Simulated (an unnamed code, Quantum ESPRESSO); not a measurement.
**SmP (Fm-3m): zone-centre phonons**

Which modes does SmP (Fm-3m) have at the zone centre?

Method: DFT PBEsol, scalar-relativistic, plane waves, PseudoDojo norm-conserving, 4f in core pseudopotentials, in Quantum ESPRESSO 7.5.

## (1) Set-up

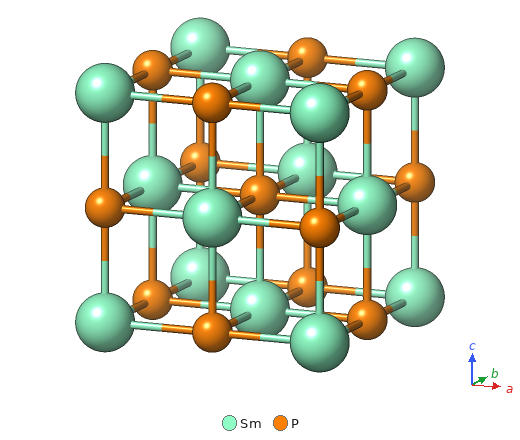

The starting structure, seen slightly off an axis (samarium green, phosphorus orange). This picture shows the conventional cell, with its axes. Some periodic images of atoms are drawn too.

## (2) A probe with smearing

Before anything dear is run, a loose run with smearing shows whether this is a metal and how far the cell is from rest.

probe.in

```
&control
   calculation = 'scf'
   prefix = 'x'
   outdir = './tmp'
   pseudo_dir = './pseudo'
   tprnfor = .true.
   tstress = .true.
   verbosity = 'high'
/
&system
   ibrav = 2
   celldm(1) = 10.88482248
   nat = 2
   ntyp = 2
   ecutwfc = 42.0
   input_dft = 'pbesol'
   occupations = 'smearing'
   smearing = 'gaussian'
   degauss = 0.01
/
&electrons
   conv_thr = 1.0d-07
   mixing_beta = 0.7
   electron_maxstep = 100
/
ATOMIC_SPECIES
 Sm    150.3600  Sm.upf
 P      30.9738  P.upf
ATOMIC_POSITIONS crystal
 Sm     0.000000000   0.000000000   0.000000000
 P      0.500000000   0.500000000   0.500000000
K_POINTS automatic
 6 6 6 0 0 0
```

Run with:

```
$ OMP_NUM_THREADS=1 mpirun -n 2 pw.x -nk 2 -in probe.in > probe.out
```

Output:

```text
[banners, grids, parts of the stress and lines that vanish by symmetry left out]
Program PWSCF v.7.5
     IMPORTANT: XC functional enforced from input :
     Exchange-correlation= PBESOL
                           (   1   4  10   8   0   0   0)
[...]
kinetic-energy cutoff     =      42.0000  Ry
     charge density cutoff     =     168.0000  Ry
     scf convergence threshold =      1.0E-07
[...]
Exchange-correlation= PBESOL
                           (   1   4  10   8   0   0   0)
[...]
48 Sym. Ops., with inversion, found
[...]
(     0          1          0      )
                  (     0          0          1      )
[...]
(  0.0000000  1.0000000  0.0000000 )
                  (  0.0000000  0.0000000  1.0000000 )
[...]
(     1          0         -1      )
[...]
(  0.0000000 -1.0000000  0.0000000 )
[...]
(     0          1         -1      )
                  (     0          1          0      )
[...]
( -1.0000000  0.0000000  0.0000000 )
                  (  0.0000000  1.0000000  0.0000000 )
[...]
number of k points=    16  Gaussian smearing, width (Ry)=  0.0100
[...]
End of self-consistent calculation
[...]
the Fermi energy is     9.5011 ev
!    total energy              =     -94.04013305 Ry
[...]
convergence has been achieved in   8 iterations
[...]
atom    1 type  1   force =     0.00000000    0.00000000    0.00000000
     atom    2 type  2   force =     0.00000000    0.00000000   -0.00000000
[...]
Total force =     0.000000     Total SCF correction =     0.000000
[...]
total   stress  (Ry/bohr**3)                   (kbar)     P=      -21.71
[...]
XML data file, charge density, pseudopotentials, collected wavefunctions

   JOB DONE.
```

Wall time 3.2 s (2 MPI ranks of Intel Xeon Platinum 8559C (Emerald Rapids), shared host); 5.9 s of CPU time.

Read from the output:

```
volume per atom   : 23.89 Å³
pressure          : -2.171 GPa
gap on the k-mesh : 0 eV
```

No gap opens on this mesh, so smearing is kept; the start stands at -2.2 GPa.

## (3) Relaxing the cell and atoms

The harmonic expansion starts where the forces on the atoms vanish, and stress shifts the frequencies, so cell and atoms are relaxed with tight thresholds.

relax.in

```
&control
   calculation = 'vc-relax'
   prefix = 'x'
   outdir = './tmp'
   pseudo_dir = './pseudo'
   tprnfor = .true.
   tstress = .true.
   forc_conv_thr = 2.0d-05
   etot_conv_thr = 1.0d-07
   nstep = 40
/
&system
   ibrav = 2
   celldm(1) = 10.88482248
   nat = 2
   ntyp = 2
   ecutwfc = 42.0
   input_dft = 'pbesol'
   occupations = 'smearing'
   smearing = 'mv'
   degauss = 0.02
/
&electrons
   conv_thr = 1.0d-11
   mixing_beta = 0.7
   electron_maxstep = 100
/
&ions
/
&cell
   press_conv_thr = 0.1
/
ATOMIC_SPECIES
 Sm    150.3600  Sm.upf
 P      30.9738  P.upf
ATOMIC_POSITIONS crystal
 Sm     0.000000000   0.000000000   0.000000000
 P      0.500000000   0.500000000   0.500000000
K_POINTS automatic
 10 10 10 0 0 0
```

Run with:

```
$ OMP_NUM_THREADS=1 mpirun -n 2 pw.x -nk 2 -in relax.in > relax.out
```

Output:

```text
[banners, grids, parts of the stress and lines that vanish by symmetry left out]
[banner, memory and clock lines left out]
Program PWSCF v.7.5

[...]
Exchange-correlation= PBESOL
                           (   1   4  10   8   0   0   0)
[...]
kinetic-energy cutoff     =      42.0000  Ry
     charge density cutoff     =     168.0000  Ry
     scf convergence threshold =      1.0E-11
[...]
energy convergence thresh.=      1.0E-07
     force convergence thresh. =      2.0E-05
     press convergence thresh. =      1.0E-01
     Exchange-correlation= PBESOL
                           (   1   4  10   8   0   0   0)
[...]
48 Sym. Ops., with inversion, found
[...]
number of k points=    47  Marzari-Vanderbilt smearing, width (Ry)=  0.0200
[...]
End of self-consistent calculation
[...]
the Fermi energy is     9.6066 ev
!    total energy              =     -94.04050491 Ry
[...]
convergence has been achieved in  12 iterations
[...]
atom    1 type  1   force =     0.00000000    0.00000000    0.00000000
     atom    2 type  2   force =     0.00000000    0.00000000    0.00000000
     Total force =     0.000000     Total SCF correction =     0.000000
[...]
total   stress  (Ry/bohr**3)                   (kbar)     P=      -21.67
[...]
number of bfgs steps    =   0
[...]
CELL_PARAMETERS (alat= 10.88482248)
[...]
ATOMIC_POSITIONS (crystal)
Sm               0.0000000000        0.0000000000        0.0000000000
P                0.5000000000        0.5000000000        0.5000000000
[...]
New effective cutoffs (rho, wfc):  169.18   42.31
[...]
End of self-consistent calculation
[...]
the Fermi energy is     9.7419 ev
!    total energy              =     -94.04091523 Ry
[...]
convergence has been achieved in   7 iterations
[...]
atom    1 type  1   force =    -0.00000000   -0.00000000    0.00000000
     atom    2 type  2   force =     0.00000000    0.00000000   -0.00000000
     Total force =     0.000000     Total SCF correction =     0.000000
[...]
total   stress  (Ry/bohr**3)                   (kbar)     P=      -12.26
[...]
number of bfgs steps    =   1
[...]
CELL_PARAMETERS (alat= 10.88482248)
[...]
ATOMIC_POSITIONS (crystal)
Sm               0.0000000000       -0.0000000000        0.0000000000
P                0.5000000000        0.5000000000        0.5000000000
[...]
New effective cutoffs (rho, wfc):  170.80   42.71
[...]
End of self-consistent calculation
[...]
the Fermi energy is     9.9185 ev
!    total energy              =     -94.04109902 Ry
[...]
convergence has been achieved in   9 iterations
[...]
atom    1 type  1   force =    -0.00000000   -0.00000000   -0.00000000
     atom    2 type  2   force =     0.00000000    0.00000000    0.00000000
     Total force =     0.000000     Total SCF correction =     0.000000
[...]
total   stress  (Ry/bohr**3)                   (kbar)     P=        0.40
[...]
number of bfgs steps    =   2
[...]
CELL_PARAMETERS (alat= 10.88482248)
[...]
ATOMIC_POSITIONS (crystal)
[...]
New effective cutoffs (rho, wfc):  170.74   42.70
[...]
End of self-consistent calculation
[...]
the Fermi energy is     9.9129 ev
!    total energy              =     -94.04109921 Ry
[...]
convergence has been achieved in   6 iterations
[...]
atom    1 type  1   force =     0.00000000    0.00000000    0.00000000
     atom    2 type  2   force =     0.00000000    0.00000000    0.00000000
     Total force =     0.000000     Total SCF correction =     0.000000
[...]
total   stress  (Ry/bohr**3)                   (kbar)     P=       -0.01
[...]
number of bfgs steps    =   3
[...]
small trust_radius: resetting bfgs history
[...]
CELL_PARAMETERS (alat= 10.88482248)
[...]
ATOMIC_POSITIONS (crystal)
[...]
New effective cutoffs (rho, wfc):  170.74   42.70
[...]
End of self-consistent calculation
[...]
the Fermi energy is     9.9129 ev
!    total energy              =     -94.04109921 Ry
[...]
convergence has been achieved in   3 iterations
[...]
atom    1 type  1   force =     0.00000000    0.00000000    0.00000000
     atom    2 type  2   force =     0.00000000    0.00000000    0.00000000
     Total force =     0.000000     Total SCF correction =     0.000000
[...]
total   stress  (Ry/bohr**3)                   (kbar)     P=       -0.00
[...]
bfgs converged in   5 scf cycles and   4 bfgs steps
[...]
End of BFGS Geometry Optimization
     Final enthalpy           =     -94.0410992112 Ry
     File ./tmp/x.bfgs deleted, as requested
[...]
CELL_PARAMETERS (alat= 10.88482248)
[...]
ATOMIC_POSITIONS (crystal)
Sm               0.0000000000       -0.0000000000        0.0000000000
P                0.5000000000        0.5000000000        0.5000000000
[...]
Final scf calculation at the relaxed structure.
[...]
kinetic-energy cutoff     =      42.0000  Ry
     charge density cutoff     =     168.0000  Ry
     scf convergence threshold =      1.0E-13
[...]
press convergence thresh. =      1.0E-01
     Exchange-correlation= PBESOL
                           (   1   4  10   8   0   0   0)
[...]
48 Sym. Ops., with inversion, found
[...]
number of k points=    47  Marzari-Vanderbilt smearing, width (Ry)=  0.0200
[...]
c_bands:  1 eigenvalues not converged
     c_bands:  1 eigenvalues not converged
     c_bands:  1 eigenvalues not converged
     c_bands:  1 eigenvalues not converged
     c_bands:  1 eigenvalues not converged
     c_bands:  2 eigenvalues not converged
[...]
End of self-consistent calculation
[...]
the Fermi energy is     9.9130 ev
!    total energy              =     -94.04092167 Ry
[...]
convergence has been achieved in  13 iterations
[...]
atom    1 type  1   force =    -0.00000000   -0.00000000    0.00000000
     atom    2 type  2   force =    -0.00000000    0.00000000   -0.00000000
     Total force =     0.000000     Total SCF correction =     0.000000
[...]
total   stress  (Ry/bohr**3)                   (kbar)     P=       -0.82
[...]
XML data file, charge density, pseudopotentials, collected wavefunctions
```

Run time: 29 s. Hardware: 2 MPI ranks.

The steps of the relaxation:

| step | energy less that of the first step (eV) | largest force (eV/Å) | pressure (GPa) | volume (Å³) |
| --- | --- | --- | --- | --- |
| 1 | 0.0000 | 0.0000 | -2.17 | 47.78 |
| 2 | -0.0056 | 0.0000 | -1.23 | 47.25 |
| 3 | -0.0081 | 0.0000 | 0.04 | 46.58 |
| 4 | -0.0081 | 0.0000 | 0.00 | 46.60 |
| 5 | -0.0081 | 0.0000 | 0.00 | 46.60 |
| 6 | -0.0057 | 0.0000 | -0.08 | 46.60 |

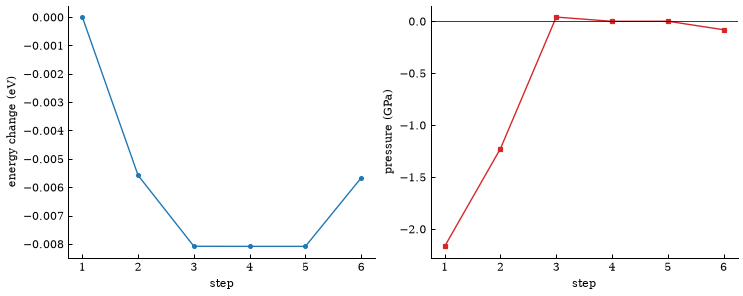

Energy and pressure along the relaxation.

| conventional cell, symmetrised | before | after | change |
| --- | --- | --- | --- |
| a (Å) | 5.760 | 5.712 | -0.8 % |
| b (Å) | 5.760 | 5.712 | -0.8 % |
| c (Å) | 5.760 | 5.712 | -0.8 % |
| volume (Å³/atom) | 23.89 | 23.30 | -2.5 % |

The relaxed structure:

```
CELL_PARAMETERS angstrom
-2.85623 0.00000 2.85623
0.00000 2.85623 2.85623
-2.85623 2.85623 0.00000
ATOMIC_POSITIONS crystal
Sm 0.00000 0.00000 0.00000
P 0.50000 0.50000 0.50000
```

The last row of the table of steps is pw.x's closing run on a basis chosen anew for the final cell, so its energy can jump.

Numbers from this step:

```yaml
volume_per_atom: 23.30 Å³
pressure: -0.08200 GPa
```

The volume changes by -2.5 % from the cell with which this run began.

## (4) Self-consistent run for the response

The response is built on this ground state, so it is converged far tighter than an energy would need. Smearing stays on, as the first look found no gap above 0.3 eV.

scf.in

```
&control
   calculation = 'scf'
   prefix = 'x'
   outdir = './tmp'
   pseudo_dir = './pseudo'
   tprnfor = .true.
   tstress = .true.
/
&system
   ibrav = 2
   celldm(1) = 10.79498275
   nat = 2
   ntyp = 2
   ecutwfc = 42.0
   input_dft = 'pbesol'
   occupations = 'smearing'
   smearing = 'mv'
   degauss = 0.02
/
&electrons
   conv_thr = 1.0d-12
   mixing_beta = 0.7
   electron_maxstep = 100
/
ATOMIC_SPECIES
 Sm    150.3600  Sm.upf
 P      30.9738  P.upf
ATOMIC_POSITIONS crystal
 Sm     0.000000000   0.000000000   0.000000000
 P      0.500000000   0.500000000   0.500000000
K_POINTS automatic
 12 12 12 0 0 0
```

Run with:

```
$ OMP_NUM_THREADS=1 mpirun -n 2 pw.x -nk 2 -in scf.in > scf.out
```

Output:

```text
[banners, grids, parts of the stress and lines that vanish by symmetry left out]
[banner, memory and clock lines left out]
Program PWSCF v.7.5

[...]
Exchange-correlation= PBESOL
                           (   1   4  10   8   0   0   0)
[...]
kinetic-energy cutoff     =      42.0000  Ry
     charge density cutoff     =     168.0000  Ry
     scf convergence threshold =      1.0E-12
[...]
Exchange-correlation= PBESOL
                           (   1   4  10   8   0   0   0)
[...]
48 Sym. Ops., with inversion, found
[...]
number of k points=    72  Marzari-Vanderbilt smearing, width (Ry)=  0.0200
[...]
End of self-consistent calculation
[...]
the Fermi energy is     9.9387 ev
!    total energy              =     -94.04097165 Ry
[...]
convergence has been achieved in  11 iterations
[...]
atom    1 type  1   force =     0.00000000    0.00000000    0.00000000
     atom    2 type  2   force =     0.00000000    0.00000000   -0.00000000
     Total force =     0.000000     Total SCF correction =     0.000000
[...]
total   stress  (Ry/bohr**3)                   (kbar)     P=       -0.96
[...]
XML data file, charge density, pseudopotentials, collected wavefunctions
```

Wall time 12 s (2 MPI ranks).

This step gave:

```yaml
pressure: -0.09600 GPa
```

The cell stands at -0.096 GPa, close enough for phonons.

## (5) Zone-centre response

At q = 0 one unit cell holds all displacements; symmetry groups them into irreducible representations that are solved one by one. With smeared occupations no response to a homogeneous field can be asked.

ph.in

```
phonons
&inputph
   prefix = 'x'
   outdir = './tmp'
   fildyn = 'g.dyn'
   tr2_ph = 1.0d-18
   alpha_mix(1) = 0.4
   nmix_ph = 8
/
0.000000000 0.000000000 0.000000000
```

Run with:

```
$ OMP_NUM_THREADS=1 mpirun -n 2 ph.x -nk 2 -in ph.in > ph.out
```

Output:

```text
[banners, grids, parts of the stress and lines that vanish by symmetry left out]
[banner, memory and clock lines left out]
Program PHONON v.7.5

     ./tmp/x.save/

     IMPORTANT: XC functional enforced from input :
     Exchange-correlation= PBESOL
                           (   1   4  10   8   0   0   0)
     Any further DFT definition will be discarded
     Please, verify this is what you really want

     G-vector sticks info

     Reading collected, re-writing distributed wavefunctions in ./tmp/

     Number and degeneracy of irreps per q-point
       N         xq(1)         xq(2)         xq(3)   N irreps
       1   0.000000000   0.000000000   0.000000000       2
        3   3

     Calculation of q =    0.0000000   0.0000000   0.0000000

     phonons

     bravais-lattice index     =            2
     lattice parameter (alat)  =      10.7950  a.u.
     unit-cell volume          =     314.4893 (a.u.)^3
     number of atoms/cell      =            2
     number of atomic types    =            2
     kinetic-energy cut-off    =      42.0000  Ry
     charge density cut-off    =     168.0000  Ry
     convergence threshold     =      1.0E-18
     beta                      =       0.4000
     number of iterations used =            8
     Exchange-correlation= PBESOL
                           (   1   4  10   8   0   0   0)

     celldm(1)=   10.79498  celldm(2)=    0.00000  celldm(3)=    0.00000
     celldm(4)=    0.00000  celldm(5)=    0.00000  celldm(6)=    0.00000

     crystal axes: (cart. coord. in units of alat)
               a(1) = ( -0.5000  0.0000  0.5000 )
               a(2) = (  0.0000  0.5000  0.5000 )
               a(3) = ( -0.5000  0.5000  0.0000 )

     reciprocal axes: (cart. coord. in units 2 pi/alat)
               b(1) = ( -1.0000 -1.0000  1.0000 )
               b(2) = (  1.0000  1.0000  1.0000 )
               b(3) = ( -1.0000  1.0000 -1.0000 )

     Atoms inside the unit cell:

     Cartesian axes

     site n.  atom      mass           positions (alat units)
        1  Sm    150.3600   tau(    1) = (    0.00000    0.00000    0.00000  )
        2  P      30.9738   tau(    2) = (   -0.50000    0.50000    0.50000  )

     Computing dynamical matrix for
                    q = (   0.0000000   0.0000000   0.0000000 )

     49 Sym.Ops. (with q -> -q+G )

     G cutoff =  495.8992  (  11575 G-vectors)     FFT grid: ( 32, 32, 32)

     number of k points=    72  Marzari-Vanderbilt smearing, width (Ry)=  0.0200
                       cart. coord. in units 2pi/alat
        k(    1) = (   0.0000000   0.0000000   0.0000000), wk =   0.0011574
        k(    2) = (  -0.0833333   0.0833333  -0.0833333), wk =   0.0092593
        k(    3) = (  -0.1666667   0.1666667  -0.1666667), wk =   0.0092593
        [... further k-points left out ...]

     PseudoPot. # 1 for Sm read from file:
     ./pseudo/Sm.upf
     Pseudo is Norm-conserving + core correction, Zval = 11.0
     Using radial grid of 1728 points,  7 beta functions with:
                l(1) =   0
                l(2) =   0
                l(3) =   1
                l(4) =   1
                l(5) =   2
                l(6) =   2
                l(7) =   3

     PseudoPot. # 2 for P  read from file:
     ./pseudo/P.upf
     Pseudo is Norm-conserving + core correction, Zval =  5.0
     Using radial grid of 1298 points,  6 beta functions with:
                l(1) =   0
                l(2) =   0
                l(3) =   1
                l(4) =   1
                l(5) =   2
                l(6) =   2

     Mode symmetry, O_h (m-3m)  point group:

     Atomic displacements:
     There are    2 irreducible representations

     Representation     1      3 modes -  To be done

     Representation     2      3 modes -  To be done

     Alpha used in Ewald sum =   1.7000

     Representation #   1 modes #   1   2   3

     Self-consistent Calculation
      thresh= 1.000E-02 alpha_mix =  0.400 |ddv_scf|^2 =  1.887E-07
      thresh= 4.344E-05 alpha_mix =  0.400 |ddv_scf|^2 =  9.008E-09
      thresh= 9.491E-06 alpha_mix =  0.400 |ddv_scf|^2 =  5.553E-10
      thresh= 2.357E-06 alpha_mix =  0.400 |ddv_scf|^2 =  1.799E-11
      thresh= 4.241E-07 alpha_mix =  0.400 |ddv_scf|^2 =  1.678E-13
      thresh= 4.096E-08 alpha_mix =  0.400 |ddv_scf|^2 =  3.519E-14
      thresh= 1.876E-08 alpha_mix =  0.400 |ddv_scf|^2 =  9.658E-17
      thresh= 9.828E-10 alpha_mix =  0.400 |ddv_scf|^2 =  1.618E-18
      thresh= 1.272E-10 alpha_mix =  0.400 |ddv_scf|^2 =  7.358E-20

     End of self-consistent calculation

     Convergence has been achieved

     Representation #   2 modes #   4   5   6

     Self-consistent Calculation
      thresh= 1.000E-02 alpha_mix =  0.400 |ddv_scf|^2 =  1.140E-06
      thresh= 1.068E-04 alpha_mix =  0.400 |ddv_scf|^2 =  6.970E-08
      thresh= 2.640E-05 alpha_mix =  0.400 |ddv_scf|^2 =  2.958E-09
      thresh= 5.439E-06 alpha_mix =  0.400 |ddv_scf|^2 =  1.217E-10
      thresh= 1.103E-06 alpha_mix =  0.400 |ddv_scf|^2 =  1.739E-12
      thresh= 1.319E-07 alpha_mix =  0.400 |ddv_scf|^2 =  2.455E-13
      thresh= 4.954E-08 alpha_mix =  0.400 |ddv_scf|^2 =  2.021E-15
      thresh= 4.495E-09 alpha_mix =  0.400 |ddv_scf|^2 =  6.130E-18
      thresh= 2.476E-10 alpha_mix =  0.400 |ddv_scf|^2 =  1.153E-18
      thresh= 1.074E-10 alpha_mix =  0.400 |ddv_scf|^2 =  3.072E-21

     End of self-consistent calculation

     Convergence has been achieved

     Number of q in the star =    1
     List of q in the star:
          1   0.000000000   0.000000000   0.000000000

     Diagonalizing the dynamical matrix

     q = (    0.000000000   0.000000000   0.000000000 )

 **************************************************************************
     freq (    1) =      -0.178117 [THz] =      -5.941344 [cm-1]
     freq (    2) =      -0.178117 [THz] =      -5.941344 [cm-1]
     freq (    3) =      -0.178117 [THz] =      -5.941344 [cm-1]
     freq (    4) =       6.811402 [THz] =     227.203906 [cm-1]
     freq (    5) =       6.811402 [THz] =     227.203906 [cm-1]
     freq (    6) =       6.811402 [THz] =     227.203906 [cm-1]
 **************************************************************************

     Mode symmetry, O_h (m-3m)  point group:

     freq (   1-   3) =         -5.9  [cm-1]   --> T_1u G_15  G_4- I
     freq (   4-   6) =        227.2  [cm-1]   --> T_1u G_15  G_4- I
```

Run time: 2.2 min. Hardware: 2 MPI ranks.

Read from the output:

```yaml
largest_acoustic_frequency_at_the_zone_centre_before_the_sum_rule: -5.94 cm⁻¹
highest_optical_zone_centre_mode_no_lo_to_term: 227.2 cm⁻¹
lowest_optical_zone_centre_mode: 227.2 cm⁻¹
```

Optical modes; normalised displacements of the dynamical-matrix file. Modes at Γ, with each element's share of the kinetic energy:

| mode | frequency (cm⁻¹) | symmetry | Sm % | P % |
| --- | --- | --- | --- | --- |
| 1 | 227.2 | T1u | 17 | 83 |
| 2 | 227.2 | T1u | 17 | 83 |
| 3 | 227.2 | T1u | 17 | 83 |

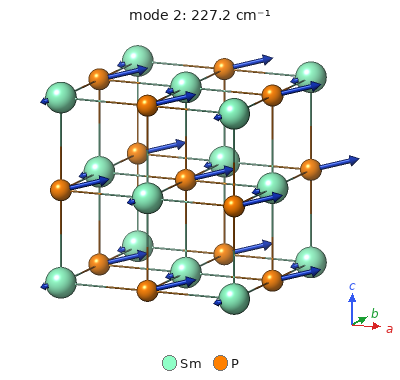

Displacement patterns of mode 2 at Γ; arrows are exaggerated. Some periodic images of atoms are drawn too.

The acoustic modes at Γ come out as far as 5.9 cm⁻¹ from zero, where they should vanish, a small numerical error.

[end of part 1 of 2]

[Host names and launcher messages were left out of these logs when they were recorded.]

[Logs are printed without paths, hosts, clocks, repeated set-up lines and the standing remarks that a program may print on its own settings, such as how far it seeks lower states.]

[Hosts, paths, dates, database ids (printed as entryN), source tags and the programs' standing remarks are cut or masked in the printed files.]
